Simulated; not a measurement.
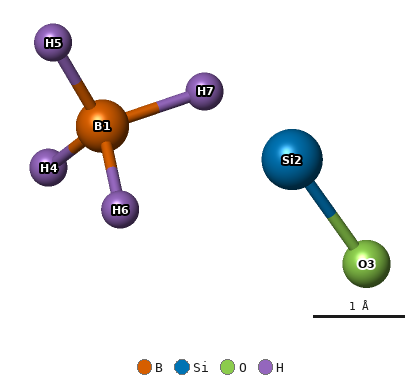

Figure 1. The structure as given in the input (ball-and-stick view, seen at a tilt; atoms are numbered from 1 in the order of the input).

Single-point calculation, with input and output: BSiH₄O (charge −1)

- system: BSiH₄O, charge −1
- method: RHF-CCSD(T), frozen core/def2-TZVPPD

The geometry comes from this level: PBE0-D4/def2-TZVPD.

### The input
```yaml
crystal:
  periodic: [false, false, false]
  atoms:
    - {symbol: B, position_ang: [-1.005016, 0.279967, -0.286595]}
    - {symbol: Si, position_ang: [1.272296, -0.554823, 0.068566]}
    - {symbol: O, position_ang: [1.300293, -1.706805, 1.093048]}
    - {symbol: H, position_ang: [-2.137008, 0.056667, 0.106891]}
    - {symbol: H, position_ang: [-0.889675, 1.173182, -1.105080]}
    - {symbol: H, position_ang: [-0.290447, 0.552532, 0.699517]}
    - {symbol: H, position_ang: [-0.544151, -0.769764, -0.779667]}
basis:
  gaussian: {orbitals: "def2-TZVPPD.json"}
total_charge: -1
correlation: {method: ccsd_t}
```

Run on 2 threads of Arm Neoverse V2, 23 GiB of memory available, shared host.

Command:
```bash
dft run in.yaml --threads 2 --pin off --events-out ev --progress --plain --max-ram 4352MiB
```

### Log
```
Functional definition: HF
  name "HF"
  cite "Fock, Z. Phys. 61, 126 (1930) doi:10.1007/BF01340294"
  parent pbe
  exchange = exact_x
  correlation = 0
1106 factors; integrals over basis functions are off by at most 9.7e-4 eV
mean field evaluation 1: about -10633.7859 eV, gradient 2.7e1 eV
mean field evaluation 2: about -10633.7880 eV, gradient 2.7e1 eV
mean field evaluation 4: about -10635.8443 eV, gradient 4.1e0 eV
mean field evaluation 8: about -10635.9084 eV, gradient 7.8e-4 eV
mean field evaluation 16: about -10635.9048 eV, gradient 2.4e-1 eV
mean field -10635.90837402 eV, -390.8624234675 hartree, gradient 2.9e-6 eV, S^2 0.000000; 0 other end points of the search recorded, 0 dependent functions left out
7 core orbitals not correlated: weight in the atoms' cores, before any rotation towards them, 1.000 or more for the frozen orbitals, at most 0.000 for the correlated occupied ones
reference -10635.90837402 eV, -390.8624234675 hartree; 9, 9 occupied and 177, 177 virtual orbitals, 1106 factors
second order -13.94295221 eV of doubles, -0.00000000 eV of singles
cycle   1  -14.03280348 eV  change   -9.0e-2 eV  update   1.3e-1
cycle   2  -14.47329571 eV  change   -4.4e-1 eV  update   4.9e-2
cycle   3  -14.63395135 eV  change   -1.6e-1 eV  update   2.6e-2
cycle   4  -14.62227583 eV  change    1.2e-2 eV  update   6.9e-3
cycle   5  -14.61906574 eV  change    3.2e-3 eV  update   3.2e-3
cycle   6  -14.62013681 eV  change   -1.1e-3 eV  update   1.3e-3
cycle   7  -14.61982110 eV  change    3.2e-4 eV  update   5.2e-4
cycle   8  -14.61967063 eV  change    1.5e-4 eV  update   2.0e-4
cycle   9  -14.61975408 eV  change   -8.3e-5 eV  update   7.0e-5
cycle  10  -14.61979907 eV  change   -4.5e-5 eV  update   2.8e-5
cycle  11  -14.61976725 eV  change    3.2e-5 eV  update   1.5e-5
cycle  12  -14.61976458 eV  change    2.7e-6 eV  update   6.7e-6
```

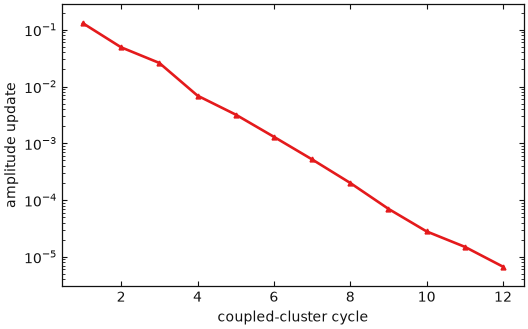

Figure 2. Convergence of the coupled-cluster equations: amplitude update against the coupled-cluster cycle. The residual falls at every step.

```
perturbative correction -0.66819547 eV, -0.0245557306 hartree
Total energy: -10651.19633407 eV, -391.4242456367 hartree
```

### Key numbers

| quantity | value |
| --- | --- |
| outcome | converged |
| total energy | −10651.1963 eV |
| mean-field energy | −10635.9084 eV |
| CCSD correlation | −14.6198 eV |
| (T) correction | −0.6682 eV |
| T1 diagnostic | 0.020 |
| SCF solution under orbital rotations | stable |
| wall time | 31 s (CPU time 60 s) |
| peak memory | 2.1 GiB |
